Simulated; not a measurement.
# P on the O site in MgRh₂O₄: how the atoms around it move

P on the O site in MgRh₂O₄, a crystal with space group Fd3̄m: charge state −1, in a supercell of 56 atoms. The atoms were relaxed with LDA.

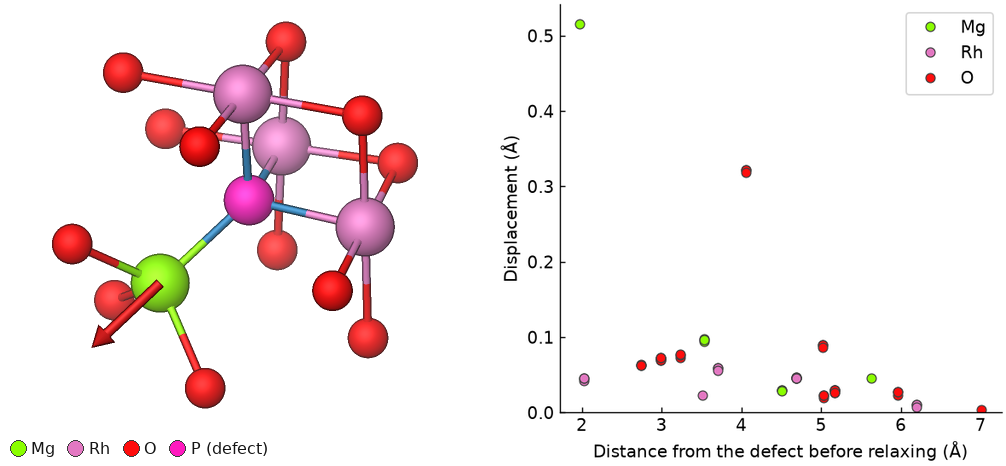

Left: the surroundings of the defect before relaxing, with arrows 3 times as long as the displacements. Right: how far each other atom moves.

The nearest neighbours of the P atom are one Mg and three Rh. Their distance from it grows from 2.02 to 2.19 Å on average. The largest displacement of another atom is 0.52 Å; beyond 4.2 Å, half the shortest distance between a defect and its periodic image, no atom moves by more than 0.10 Å.

Cost of the run (relaxation of atoms, LDA, Mg8PRh16O31, 56 atoms, charge -1, k-mesh 1×1×1, cutoff 420 eV): 27 s of wall time on 4 threads of Arm Neoverse V2, shared host.
